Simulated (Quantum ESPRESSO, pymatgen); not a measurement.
**TiO2 (Rutile): is the PBE cell converged?**

A determination of TiO2 (Rutile) (American Mineralogist 80 448 1995; from the Crystallography Open Database) has the symmetry P4_2/mnm by its coordinates and, in the standard setting, a = 4.5922 Å, c = 2.9574 Å, at 300 K. Of 7 other database entries left by a screen for date, conditions and known doubts (one for each paper, copies merged, outliers from papers on other subjects dropped), 7 agree within 0.3 % on the edges; their volumes differ by -0.1 to +0.1 %. The database also has entries of this formula in I4_1/amd, Pbca and Pbcn, which weren't examined. The calculations give a static lattice, without the thermal and zero-point expansion that the measured cell holds, so a cell somewhat smaller than measured can be the better one. Before PBE is judged against this, how far do numerical settings move its result?

Program: Quantum ESPRESSO 7.5. Level of theory: plane-wave DFT, scalar-relativistic, without spin-orbit coupling; levels PBE, program as each step says. Results are calculated unless marked as measured.

### 1. Starting point

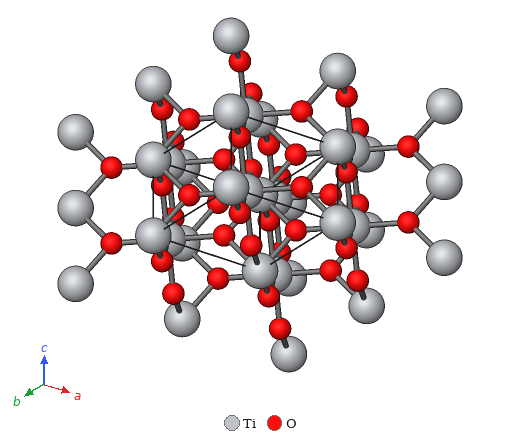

The starting structure, seen from a free direction (titanium light grey, oxygen red). 2×2×2 cells are drawn. Some periodic images of atoms are drawn too.

### 2. PBE, the base run (Quantum ESPRESSO, GBRV 1.5 ultrasoft)

PBE is the base level; it sets the cell against which the other runs are read. The cutoff is 544 eV.

pw.in

```
&control
  calculation = 'vc-relax'
  pseudo_dir = './'
  outdir = './tmp'
  disk_io = 'none'
  tstress = .true.
  tprnfor = .true.
  forc_conv_thr = 3.89e-04
  etot_conv_thr = 1.0e-4
  nstep = 60
/
&system
  ibrav = 0
  nat = 6
  ntyp = 2
  ecutwfc = 40
  ecutrho = 240
  occupations = 'smearing'
  smearing = 'fd'
  degauss = 0.00367
/
&electrons
  conv_thr = 3.0e-08
  mixing_beta = 0.4
  electron_maxstep = 120
/
&ions
/
&cell
  press_conv_thr = 0.15
/
ATOMIC_SPECIES
  Ti 47.867 ti_pbe_v1.4.uspp.F.UPF
  O 15.999 o_pbe_v1.2.uspp.F.UPF
CELL_PARAMETERS angstrom
  4.59220000 0.00000000 0.00000000
  0.00000000 4.59220000 0.00000000
  0.00000000 0.00000000 2.95740000
ATOMIC_POSITIONS crystal
  Ti 0.00000000 0.00000000 0.00000000
  Ti 0.50000000 0.50000000 0.50000000
  O 0.30496000 0.30496000 0.00000000
  O 0.19504000 0.80496000 0.50000000
  O 0.69504000 0.69504000 0.00000000
  O 0.80496000 0.19504000 0.50000000
K_POINTS automatic
  6 6 9 0 0 0
```

On the command line:

```
$ OMP_NUM_THREADS=1 mpirun -n 8 pw.x -nk 8 -in pw.in > pw.x.log
```

Log:

```text
Program PWSCF v.7.5 starts

     This program is part of the open-source Quantum ESPRESSO suite
     for quantum simulation of materials; please cite
         "P. Giannozzi et al., J. Phys.:Condens. Matter 21 395502 (2009);
         "P. Giannozzi et al., J. Phys.:Condens. Matter 29 465901 (2017);
         "P. Giannozzi et al., J. Chem. Phys. 152 154105 (2020);
          URL
     in publications or presentations arising from this work. More details at

     Parallel version (MPI & OpenMP), running on       8 processor cores
     Number of MPI processes:                 8
     Threads/MPI process:                     1

     MPI processes distributed on     1 nodes
     64876 MiB available memory on the printing compute node when the environment starts

     Current dimensions of program PWSCF are:
     Max number of different atomic species (ntypx) = 10
     Max number of k-points (npk) =  40000
     Max angular momentum in pseudopotentials (lmaxx) =  4
     Message from routine setup:
     using ibrav=0 with symmetry is DISCOURAGED, use correct ibrav instead

     K-points division:     npool     =       8
     Subspace diagonalization in iterative solution of the eigenvalue problem:
     a serial algorithm will be used

     G-vector sticks info
     --------------------
     sticks:   dense  smooth     PW     G-vecs:    dense   smooth      PW
     Sum        1441     965    293                26419    14419    2465

     Using Slab Decomposition

     bravais-lattice index     =            0
     lattice parameter (alat)  =       8.6780  a.u.
     unit-cell volume          =     420.8703 (a.u.)^3
     number of atoms/cell      =            6
     number of atomic types    =            2
     number of electrons       =        48.00
     number of Kohn-Sham states=           29
     kinetic-energy cutoff     =      40.0000  Ry
     charge density cutoff     =     240.0000  Ry
     scf convergence threshold =      3.0E-08
     mixing beta               =       0.4000
     number of iterations used =            8  plain     mixing
     energy convergence thresh.=      1.0E-04
     force convergence thresh. =      3.9E-04
     press convergence thresh. =      1.5E-01
     Exchange-correlation= SLA  PW   PBE  PBE
                           (   1   4   3   4   0   0   0)
     nstep                     =           60

     celldm(1)=   8.678000  celldm(2)=   0.000000  celldm(3)=   0.000000
     celldm(4)=   0.000000  celldm(5)=   0.000000  celldm(6)=   0.000000

     crystal axes: (cart. coord. in units of alat)
               a(1) = (   1.000000   0.000000   0.000000 )
               a(2) = (   0.000000   1.000000   0.000000 )
               a(3) = (   0.000000   0.000000   0.644005 )

     reciprocal axes: (cart. coord. in units 2 pi/alat)
               b(1) = (  1.000000  0.000000  0.000000 )
               b(2) = (  0.000000  1.000000  0.000000 )
               b(3) = (  0.000000  0.000000  1.552783 )

     PseudoPot. # 1 for Ti read from file:
     ./ti_pbe_v1.4.uspp.F.UPF
     Pseudo is Ultrasoft + core correction, Zval = 12.0
     Generated by new atomic code, or converted to UPF format
     Using radial grid of  851 points,  6 beta functions with:
                l(1) =   0
                l(2) =   0
                l(3) =   1
                l(4) =   1
                l(5) =   2
                l(6) =   2
     Q(r) pseudized with  6 coefficients,  rinner =    1.000   1.000   1.000
                                                       1.000   1.000

     PseudoPot. # 2 for O  read from file:
     ./o_pbe_v1.2.uspp.F.UPF
     Pseudo is Ultrasoft + core correction, Zval =  6.0
     Generated by new atomic code, or converted to UPF format
     Using radial grid of  737 points,  5 beta functions with:
                l(1) =   0
                l(2) =   0
                l(3) =   1
                l(4) =   1
[...]
Q(r) pseudized with  8 coefficients,  rinner =    0.900   0.900   0.900
                                                       0.900   0.900

     atomic species   valence    mass     pseudopotential
     Ti               12.00    47.86700     Ti( 1.00)
     O                 6.00    15.99900     O ( 1.00)

     16 Sym. Ops., with inversion, found ( 8 have fractional translation)

   Cartesian axes

     site n.     atom                  positions (alat units)
         1        Ti     tau(   1) = (   0.0000000   0.0000000   0.0000000  )
         2        Ti     tau(   2) = (   0.5000000   0.5000000   0.3220025  )
         3        O      tau(   3) = (   0.3049600   0.3049600   0.0000000  )
         4        O      tau(   4) = (   0.1950400   0.8049600   0.3220025  )
         5        O      tau(   5) = (   0.6950400   0.6950400   0.0000000  )
         6        O      tau(   6) = (   0.8049600   0.1950400   0.3220025  )

     number of k points=    50  Fermi-Dirac smearing, width (Ry)=  0.0037
     [... k-point list left out ...]

     Dense  grid:    26419 G-vectors     FFT dimensions: (  48,  48,  30)

     Smooth grid:    14419 G-vectors     FFT dimensions: (  36,  36,  24)

     Estimated max dynamical RAM per process >      40.51 MB

     Estimated total dynamical RAM >     278.89 MB

     Check: negative core charge=   -0.000008

[...]
b(1) = (  0.988530  0.000000  0.000000 )
               b(2) = (  0.000000  0.988530  0.000000 )
               b(3) = (  0.000000  0.000000  1.548718 )

     PseudoPot. # 1 for Ti read from file:
     ./ti_pbe_v1.4.uspp.F.UPF
     Pseudo is Ultrasoft + core correction, Zval = 12.0
     Generated by new atomic code, or converted to UPF format
     Using radial grid of  851 points,  6 beta functions with:
[...]
Q(r) pseudized with  6 coefficients,  rinner =    1.000   1.000   1.000
                                                       1.000   1.000

     PseudoPot. # 2 for O  read from file:
     ./o_pbe_v1.2.uspp.F.UPF
     Pseudo is Ultrasoft + core correction, Zval =  6.0
     Generated by new atomic code, or converted to UPF format
     Using radial grid of  737 points,  5 beta functions with:
                l(1) =   0
                l(2) =   0
                l(3) =   1
                l(4) =   1
                l(5) =   2
     Q(r) pseudized with  8 coefficients,  rinner =    0.900   0.900   0.900
                                                       0.900   0.900

     atomic species   valence    mass     pseudopotential
     Ti               12.00    47.86700     Ti( 1.00)
     O                 6.00    15.99900     O ( 1.00)

     16 Sym. Ops., with inversion, found ( 8 have fractional translation)

   Cartesian axes

     site n.     atom                  positions (alat units)
         1        Ti     tau(   1) = (   0.0000000   0.0000000  -0.0000000  )
         2        Ti     tau(   2) = (   0.5058015   0.5058015   0.3228476  )
         3        O      tau(   3) = (   0.3086223   0.3086223  -0.0000000  )
         4        O      tau(   4) = (   0.1971792   0.8144238   0.3228476  )
         5        O      tau(   5) = (   0.7029808   0.7029808  -0.0000000  )
         6        O      tau(   6) = (   0.8144238   0.1971792   0.3228476  )

     number of k points=    50  Fermi-Dirac smearing, width (Ry)=  0.0037
     [... k-point list left out ...]

     Dense  grid:    27195 G-vectors     FFT dimensions: (  48,  48,  30)

     Smooth grid:    14747 G-vectors     FFT dimensions: (  36,  36,  24)

     Estimated max dynamical RAM per process >      41.78 MB

     Estimated total dynamical RAM >     287.79 MB

     Check: negative core charge=   -0.000008

     Initial potential from superposition of free atoms

     starting charge      45.9999, renormalised to      48.0000

[...]
Starting wfcs are   36 randomized atomic wfcs

[...]
per-process dynamical memory:    35.4 Mb

     Self-consistent Calculation

[...]
total energy              =    -368.45052751 Ry
[...]
iteration # 11     ecut=    40.00 Ry     beta= 0.40
     Davidson diagonalization with overlap
     ethr =  1.39E-09,  avg # of iterations =  3.5

[...]
total cpu time spent up to now is       49.0 secs

     total energy              =    -368.45052779 Ry
     estimated scf accuracy    <       0.00000039 Ry

     iteration # 12     ecut=    40.00 Ry     beta= 0.40
     Davidson diagonalization with overlap
     ethr =  8.11E-10,  avg # of iterations =  1.1

[...]
total cpu time spent up to now is       49.5 secs

     total energy              =    -368.45052779 Ry
     estimated scf accuracy    <       0.00000008 Ry

     iteration # 13     ecut=    40.00 Ry     beta= 0.40
     Davidson diagonalization with overlap
     ethr =  1.58E-10,  avg # of iterations =  3.2

     negative rho (up, down):  2.807E-03 0.000E+00

     total cpu time spent up to now is       50.2 secs

     total energy              =    -368.45052782 Ry
     estimated scf accuracy    <       0.00000002 Ry

     iteration # 14     ecut=    40.00 Ry     beta= 0.40
     Davidson diagonalization with overlap
     ethr =  3.42E-11,  avg # of iterations =  1.0

     negative rho (up, down):  2.807E-03 0.000E+00

     total cpu time spent up to now is       50.7 secs

     total energy              =    -368.45052782 Ry
     estimated scf accuracy    <          5.5E-09 Ry

     iteration # 15     ecut=    40.00 Ry     beta= 0.40
     Davidson diagonalization with overlap
     ethr =  1.15E-11,  avg # of iterations =  2.6

     negative rho (up, down):  2.807E-03 0.000E+00

     total cpu time spent up to now is       51.3 secs

     End of self-consistent calculation
     [... eigenvalues left out ...]
     the Fermi energy is     9.6394 ev

!    total energy              =    -368.45052782 Ry
     estimated scf accuracy    <          4.4E-12 Ry
     smearing contrib. (-TS)   =      -0.00000000 Ry
     internal energy E=F+TS    =    -368.45052782 Ry

     The total energy is F=E-TS. E is the sum of the following terms:
     one-electron contribution =    -128.67923113 Ry
     hartree contribution      =      87.30535501 Ry
     xc contribution           =     -65.21739674 Ry
     ewald contribution        =    -261.85925496 Ry

     convergence has been achieved in  15 iterations

     negative rho (up, down):  2.807E-03 0.000E+00

     Forces acting on atoms (cartesian axes, Ry/au):

[...]
atom    2 type  1   force =     0.00000000    0.00000000    0.00000000
     atom    3 type  2   force =     0.00005168    0.00005168    0.00000000
     atom    4 type  2   force =    -0.00005168    0.00005168   -0.00000000
     atom    5 type  2   force =    -0.00005168   -0.00005168    0.00000000
     atom    6 type  2   force =     0.00005168   -0.00005168    0.00000000

     Total force =     0.000146     Total SCF correction =     0.000001

     Computing stress (Cartesian axis) and pressure

     negative rho (up, down):  2.807E-03 0.000E+00
          total   stress  (Ry/bohr**3)                   (kbar)     P=        0.46
   0.00000350   0.00000000   0.00000000            0.51        0.00        0.00
   0.00000000   0.00000350   0.00000000            0.00        0.51        0.00
   0.00000000   0.00000000   0.00000244            0.00        0.00        0.36

     Message from routine punch:
     Nothing written, as per user request (disk_io='none')

     [... timings left out ...]
=------------------------------------------------------------------------------=
   JOB DONE.
=------------------------------------------------------------------------------=
```

Run time: 52 s. Hardware: 8 MPI ranks of Arm Neoverse V1, shared host; peak memory 0.6 GiB.

Relaxation path:

| step | energy less that of the first step (eV) | largest force (eV/Å) | volume (Å³) |
| --- | --- | --- | --- |
| 1 | 0.0000 | 0.1097 | 62.37 |
| 2 | -0.0256 | 0.0754 | 64.23 |
| 3 | -0.0285 | 0.0307 | 63.92 |
| 4 | -0.0291 | 0.0117 | 63.90 |
| 5 | -0.0293 | 0.0049 | 63.96 |
| 6 | -0.0293 | 0.0034 | 63.99 |
| 7 | -0.0293 | 0.0019 | 63.99 |
| 8 | -0.0305 | 0.0019 | 63.99 |

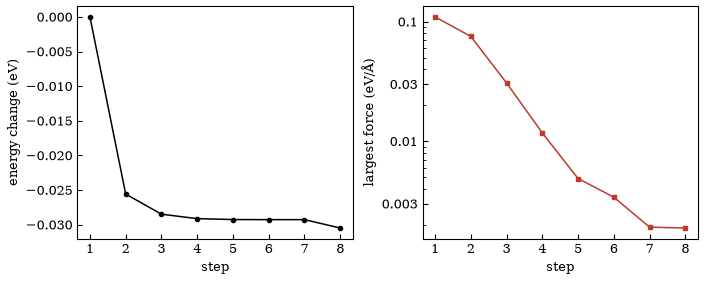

Energy and largest force along the relaxation.

| conventional cell, symmetrised | before | after | change |
| --- | --- | --- | --- |
| a (Å) | 4.592 | 4.645 | +1.2 % |
| b (Å) | 4.592 | 4.645 | +1.2 % |
| c (Å) | 2.957 | 2.965 | +0.3 % |
| volume (Å³/atom) | 10.39 | 10.66 | +2.6 % |

The relaxed structure:

```
CELL_PARAMETERS angstrom
4.64548 0.00000 0.00000
0.00000 4.64548 0.00000
0.00000 0.00000 2.96516
ATOMIC_POSITIONS crystal
Ti 0.00000 0.00000 0.00000
Ti 0.50000 0.50000 0.50000
O 0.30508 0.30508 0.00000
O 0.19492 0.80508 0.50000
O 0.69492 0.69492 0.00000
O 0.80508 0.19492 0.50000
```

Quantum ESPRESSO ends a cell relaxation with one calculation on a basis chosen anew, whose energy isn't comparable with those of the walk. The program keeps the symmetry of the start, so no distortion to lower symmetry was tested.

Conventional cell: a = 4.6455 Å (+1.16 %), c = 2.9652 Å (+0.26 %); volume 10.665 Å³ an atom.

PBE: volume error +2.6 %.

### 3. PBE, k-mesh 3×3×4

This run takes the base input with another k-mesh, to see whether the cell has converged in Brillouin-zone sampling.

pw.in: that of step 2 with these lines changed.

```diff
@@ -46,2 +46,2 @@
 K_POINTS automatic
-  6 6 9 0 0 0
+  3 3 4 0 0 0
```

Log:

```text
[banner, memory and clock lines left out]
Program PWSCF v.7.5 starts

          URL

     Message from routine setup:
     using ibrav=0 with symmetry is DISCOURAGED, use correct ibrav instead

     G-vector sticks info

     bravais-lattice index     =            0
     lattice parameter (alat)  =       8.6780  a.u.
     unit-cell volume          =     420.8703 (a.u.)^3
     number of atoms/cell      =            6
[...]
Computing stress (Cartesian axis) and pressure

     negative rho (up, down):  2.807E-03 0.000E+00
          total   stress  (Ry/bohr**3)                   (kbar)     P=        0.47
[...]
0.00000000   0.00000352   0.00000000            0.00        0.52        0.00
   0.00000000   0.00000000   0.00000257            0.00        0.00        0.38

     Message from routine punch:
     Nothing written, as per user request (disk_io='none')

     [... timings left out ...]
[key lines of the parts left out:]
!    total energy              =    -368.44951147 Ry
the Fermi energy is     9.6559 ev
convergence has been achieved in  15 iterations
```

Wall time 20 s (8 MPI ranks); peak memory 0.57 GiB; 2.7 min of CPU time.

Conventional cell: a = 4.6423 Å (+1.09 %), c = 2.9687 Å (+0.38 %); volume 10.663 Å³ an atom.

PBE, k-mesh 3×3×4: volume error +2.6 %, against +2.6 % for PBE; the edges move by 0.12 % at most.

### 4. PBE, cutoff 735 eV

This run takes the base input with another plane-wave cutoff, for wavefunctions and density alike. Stress converges more slowly with the basis than energy does, so cells feel a low cutoff first.

pw.in: that of step 3 with these lines changed.

```diff
@@ -15,4 +15,4 @@
   ntyp = 2
-  ecutwfc = 40
-  ecutrho = 240
+  ecutwfc = 54
+  ecutrho = 324
   occupations = 'smearing'
@@ -46,2 +46,2 @@
 K_POINTS automatic
-  3 3 4 0 0 0
+  6 6 9 0 0 0
```

Log:

```text
[banner, memory and clock lines left out]
Program PWSCF v.7.5 starts

          URL

     Message from routine setup:
     using ibrav=0 with symmetry is DISCOURAGED, use correct ibrav instead

     G-vector sticks info

     bravais-lattice index     =            0
     lattice parameter (alat)  =       8.6780  a.u.
     unit-cell volume          =     420.8703 (a.u.)^3
     number of atoms/cell      =            6
[...]
Computing stress (Cartesian axis) and pressure

     negative rho (up, down):  1.831E-03 0.000E+00
          total   stress  (Ry/bohr**3)                   (kbar)     P=        0.11
[...]
0.00000000   0.00000065   0.00000000            0.00        0.10        0.00
   0.00000000   0.00000000   0.00000085            0.00        0.00        0.12

     Message from routine punch:
     Nothing written, as per user request (disk_io='none')

     [... timings left out ...]
[key lines of the parts left out:]
!    total energy              =    -368.45287531 Ry
the Fermi energy is     9.6557 ev
convergence has been achieved in  16 iterations
```

The job ended after 95 s (8 MPI ranks; peak memory 0.75 GiB).

Conventional cell: a = 4.6439 Å (+1.13 %), c = 2.9644 Å (+0.24 %); volume 10.655 Å³ an atom.

PBE, cutoff 735 eV: volume error +2.5 %, against +2.6 % for PBE; the edges move by 0.03 % at most.

### 5. PBE, cutoff 408 eV

This run takes the base input with another plane-wave cutoff, for wavefunctions and density alike. Stress converges more slowly with the basis than energy does, so cells feel a low cutoff first.

pw.in: that of step 4 with these lines changed.

```diff
@@ -15,4 +15,4 @@
   ntyp = 2
-  ecutwfc = 54
-  ecutrho = 324
+  ecutwfc = 30
+  ecutrho = 180
   occupations = 'smearing'
```

Log:

```text
[banner, memory and clock lines left out]
Program PWSCF v.7.5 starts

          URL

     Message from routine setup:
     using ibrav=0 with symmetry is DISCOURAGED, use correct ibrav instead

     G-vector sticks info

     bravais-lattice index     =            0
     lattice parameter (alat)  =       8.6780  a.u.
     unit-cell volume          =     420.8703 (a.u.)^3
     number of atoms/cell      =            6
[...]
Computing stress (Cartesian axis) and pressure

     negative rho (up, down):  4.530E-03 0.000E+00
          total   stress  (Ry/bohr**3)                   (kbar)     P=       -9.13
[...]
0.00000000  -0.00006526   0.00000000            0.00       -9.60        0.00
   0.00000000   0.00000000  -0.00005565            0.00        0.00       -8.19

     Message from routine punch:
     Nothing written, as per user request (disk_io='none')

     [... timings left out ...]
[key lines of the parts left out:]
!    total energy              =    -368.40918969 Ry
the Fermi energy is    10.2929 ev
convergence has been achieved in  15 iterations
```

Wall time 27 s (8 MPI ranks); peak memory 0.5 GiB.

Conventional cell: a = 4.5696 Å (-0.49 %), c = 2.9435 Å (-0.47 %); volume 10.244 Å³ an atom.

The last calculation, on a fresh basis, leaves -0.91 GPa. That residue limits the comparison, and a cutoff test may show a larger error.

PBE, cutoff 408 eV: volume error -1.4 %, against +2.6 % for PBE; the edges move by 1.63 % at most.

[end of part 1 of 2]

[Logs are printed without paths, hosts, clocks, repeated set-up lines and the standing remarks that a program may print on its own settings, such as how far it seeks lower states.]

[Hosts, paths, dates, database ids (printed as entryN), source tags and the programs' standing remarks are cut or masked in the printed files.]

[Quantum ESPRESSO's closing line is left out.]
